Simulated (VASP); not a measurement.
**Shielding tensors and field gradients of ZrO2 (Cubic zirconia)**

What are the shielding tensors of ZrO2 (Cubic zirconia)? The cell is of the fluorite type, one of the forms listed for this formula. The start is a cell from a database of measured crystal structures.

Calculated with VASP 6.6.1; PBE; plane waves and PAW (Zr_sv, O), in the first sound run; inputs show where later runs differ.

The database entry behind the starting cell differs from later determinations by our own check (about 0.5 % short), so it need not match the best structure at ambient conditions.

### 1. Starting point

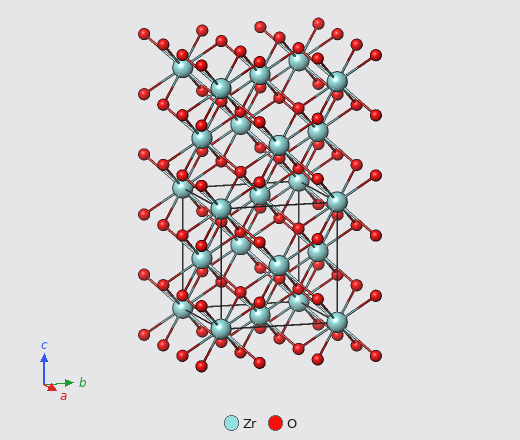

Start, viewed slightly off an axis; zirconium light teal, oxygen red. 1×1×2 cells are drawn. This picture shows the conventional cell, with its axes. Some periodic images of atoms are drawn too.

Coordinates:

```cif
data_structure
_symmetry_space_group_name_H-M 'Fm-3m'
_symmetry_Int_Tables_number 225
_cell_length_a 5.0700
_cell_length_b 5.0700
_cell_length_c 5.0700
_cell_angle_alpha 90.000
_cell_angle_beta 90.000
_cell_angle_gamma 90.000
_cell_volume 130.32
loop_
_atom_site_label
_atom_site_type_symbol
_atom_site_symmetry_multiplicity
_atom_site_Wyckoff_symbol
_atom_site_fract_x
_atom_site_fract_y
_atom_site_fract_z
_atom_site_occupancy
Zr1 Zr 4 a 0.00000 0.00000 0.00000 1
O1 O 8 c 0.25000 0.25000 0.75000 1
```

### 2. Ground state

Linear response needs an insulator, so the gap is checked first.

INCAR

```
SYSTEM = ZrO2
PREC = Accurate
ENCUT = 520
EDIFF = 1E-07
NELM = 100
ISMEAR = 0
SIGMA = 0.01
LREAL = .FALSE.
ALGO = Normal
GGA = PE
NBANDS = 18
LASPH = .TRUE.
LORBIT = 11
LWAVE = .FALSE.
LCHARG = .FALSE.
KPAR = 2
```

POSCAR

```
ZrO2
1.0
    0.0000000000      2.5350000000      2.5350000000
    2.5350000000      0.0000000000      2.5350000000
    2.5350000000      2.5350000000      0.0000000000
Zr O
1 2
Direct
    0.0000000000      0.0000000000      0.0000000000
    0.7500000000      0.7500000000      0.7500000000
    0.2500000000      0.2500000000      0.2500000000
```

KPOINTS

```
Automatic mesh
0
Gamma
6 6 6
0 0 0
```

Potentials, in the order of the species: Zr_sv and O (PBE family, release 64).

Launch:

```bash
> mpirun -np 2 vasp_std
```

The program printed:

```text
[banner, memory and clock lines left out]
running    2 mpi-ranks, on    1 nodes
 distrk:  each k-point on    1 cores,    2 groups
 distr:  one band on    1 cores,    1 groups

 POSCAR found type information on POSCAR ZrO
 POSCAR found :  2 types and       3 ions
 LDA part: xc-table for (Slater+PW92), standard interpolation
 POSCAR, INCAR and KPOINTS ok, starting setup
 FFT: planning ... GRIDC
 FFT: planning ... GRID_SOFT
 FFT: planning ... GRID
 WAVECAR not read
 entering main loop
       N       E                     dE             d eps       ncg     rms          rms(c)
DAV:   1     0.181313588083E+03    0.18131E+03   -0.14774E+04   576   0.137E+03
DAV:   2    -0.261395405830E+02   -0.20745E+03   -0.20261E+03   724   0.353E+02
DAV:   3    -0.345922293286E+02   -0.84527E+01   -0.84242E+01   774   0.694E+01
DAV:   4    -0.348572383655E+02   -0.26501E+00   -0.26488E+00   794   0.951E+00
DAV:   5    -0.348604091528E+02   -0.31708E-02   -0.31706E-02   722   0.111E+00    0.248E+01
DAV:   6    -0.285955875338E+02    0.62648E+01   -0.25497E+01   590   0.418E+01    0.877E+00
DAV:   7    -0.285730870438E+02    0.22500E-01   -0.13444E+00   816   0.818E+00    0.680E+00
DAV:   8    -0.285475097056E+02    0.25577E-01   -0.19378E-01   602   0.433E+00    0.598E-01
DAV:   9    -0.285451080584E+02    0.24016E-02   -0.22491E-02   700   0.104E+00    0.389E-01
DAV:  10    -0.285464208547E+02   -0.13128E-02   -0.50323E-03   600   0.720E-01    0.211E-01
DAV:  11    -0.285464297638E+02   -0.89091E-05   -0.16333E-03   584   0.375E-01    0.179E-01
DAV:  12    -0.285463459206E+02    0.83843E-04   -0.25791E-04   614   0.147E-01    0.178E-02
DAV:  13    -0.285463465426E+02   -0.62195E-06   -0.21106E-05   724   0.382E-02    0.149E-02
DAV:  14    -0.285463461811E+02    0.36149E-06   -0.37548E-06   606   0.164E-02    0.306E-03
DAV:  15    -0.285463462125E+02   -0.31437E-07   -0.12895E-07   544   0.322E-03
   1 F= -.28546346E+02 E0= -.28546346E+02  d E =-.752582E-32
```

The job ended after 7.6 s (2 MPI ranks of Intel Xeon Platinum 8259CL at 2.50GHz (Skylake/Cascade Lake), shared host; peak memory 0.29 GiB; 14 s of CPU time).

Lines that name or quote the potential files are left out of all logs, and their timing lines are given in words.

OUTCAR, selected parts (step 2):

```text
ion  position               nearest neighbor table
   1  0.000  0.000  0.000-   2 2.20   2 2.20   2 2.20   2 2.20   3 2.20   3 2.20   3 2.20   3 2.20

  LATTYP: Found a face centered cubic cell.
 ALAT       =     5.0700000000

 Subroutine GETGRP returns: Found 48 space group operations
 (whereof 48 operations were pure point group operations)

The static configuration has the point symmetry O_h .

 Found     16 irreducible k-points:

   k-points           NKPTS =     16   k-points in BZ     NKDIM =     16   number of bands    NBANDS=     18

   dimension x,y,z NGX =    28 NGY =   28 NGZ =   28
   dimension x,y,z NGXF=    56 NGYF=   56 NGZF=   56

   ENCUT  =  520.0 eV  38.22 Ry    6.18 a.u.   6.67  6.67  6.67*2*pi/ulx,y,z

   NELECT =      24.0000    total number of electrons

 k-points in reciprocal lattice and weights: Automatic mesh
   0.00000000  0.00000000  0.00000000       0.005
   0.16666667  0.00000000  0.00000000       0.037
   0.33333333  0.00000000  0.00000000       0.037
   0.50000000  0.00000000  0.00000000       0.019
   0.16666667  0.16666667  0.00000000       0.028
   0.33333333  0.16666667  0.00000000       0.111
   0.50000000  0.16666667  0.00000000       0.111
  -0.33333333  0.16666667  0.00000000       0.111
  -0.16666667  0.16666667  0.00000000       0.056
[...]
-0.33333333  0.33333333  0.16666667       0.111
  -0.33333333  0.50000000  0.16666667       0.056

 average (electrostatic) potential at core
       1 -75.6433       2 -66.3961       3 -66.3961

 E-fermi :   7.4383

 k-point     1 :       0.0000    0.0000    0.0000
  band No.  band energies     occupation
    ...
      8       2.0579      2.00000
      9       2.0579      2.00000
     10       6.8226      2.00000
     11       6.8226      2.00000
     12       6.8226      2.00000
     13      10.7431      0.00000
     14      10.7431      0.00000
     15      14.0256      0.00000
     16      16.8686      0.00000
     17      16.8686      0.00000
    ...

 k-point     2 :       0.1667    0.0000    0.0000
  band No.  band energies     occupation
    ...
      8       2.3195      2.00000
      9       2.7844      2.00000
     10       6.2204      2.00000
     11       6.3706      2.00000
     12       6.3706      2.00000
     13      11.1984      0.00000
     14      11.1984      0.00000
     15      14.6257      0.00000
     16      16.1952      0.00000
     17      16.4890      0.00000
    ...

 k-point     3 :       0.3333    0.0000    0.0000
  band No.  band energies     occupation
    ...
      8       2.8446      2.00000
      9       4.1728      2.00000
     10       5.2782      2.00000
     11       5.8208      2.00000
     12       5.8208      2.00000
     13      11.5262      0.00000
     14      11.5262      0.00000
     15      13.7536      0.00000
     16      16.0148      0.00000
     17      16.0148      0.00000
    ...

  Total        1.4446247      1.4446247      1.4446247      0.0000000      0.0000000      0.0000000
  in kB       71.0398026     71.0398026     71.0398026      0.0000000      0.0000000      0.0000000
  external PRESSURE =      71.0398026 kB  Pullay stress =       0.0000000 kB

  energy-cutoff  :      520.00
  volume of cell :       32.58
      direct lattice vectors                 reciprocal lattice vectors
     0.000000000  2.535000000  2.535000000    -0.197238659  0.197238659  0.197238659
     2.535000000  0.000000000  2.535000000     0.197238659 -0.197238659  0.197238659
     2.535000000  2.535000000  0.000000000     0.197238659  0.197238659 -0.197238659

 POSITION                                       TOTAL-FORCE (eV/Angst)
 -----------------------------------------------------------------------------------
      0.00000      0.00000      0.00000        -0.000000      0.000000     -0.000000
      3.80250      3.80250      3.80250         0.000000     -0.000000      0.000000
      1.26750      1.26750      1.26750        -0.000000      0.000000     -0.000000
 -----------------------------------------------------------------------------------
    total drift:                                0.000000      0.000000      0.000000

  FREE ENERGIE OF THE ION-ELECTRON SYSTEM (eV)
  ---------------------------------------------------
  free  energy   TOTEN  =       -28.5463462125 eV

  energy  without entropy=      -28.5463462125  energy(sigma->0) =      -28.54634621

 total charge
# of ion       s       p       d       tot
------------------------------------------
    1        2.171   6.055   1.321   9.547
    2        1.565   3.546   0.000   5.111
    3        1.565   3.546   0.000   5.111
--------------------------------------------------
tot          5.300  13.147   1.321  19.769

[... 3 further parts left out ...]
```

The gap is read on the k-mesh alone, so it is an upper bound where the band edges lie off the mesh.

A gap read on the k-mesh alone can miss the band edges.

This step gave:

```yaml
free_energy_toten: -28.55 eV
fermi_energy: 7.438 eV
pressure: 7.104 GPa
gap_on_the_k_mesh: 3.385 eV
least_direct_gap_on_the_k_mesh: 3.839 eV
```

The cell has a gap of 3.39 eV on this mesh and a pressure of +7.1 GPa, which holds the misfit of the given cell and coordinates with this functional, and any error of cutoff, mesh and data sets. Spin-orbit coupling is left out, which can shift or reorder these edges.

(Continued in part 2 of 3.)

[Lines on the potential files, build, host, timing and source positions are cut from VASP's logs without a mark.]

[Logs are printed without paths, hosts, clocks, repeated set-up lines and the standing remarks that a program may print on its own settings, such as how far it seeks lower states.]

[Hosts, paths, dates, database ids (printed as entryN), source tags and the programs' standing remarks are cut or masked in the printed files.]
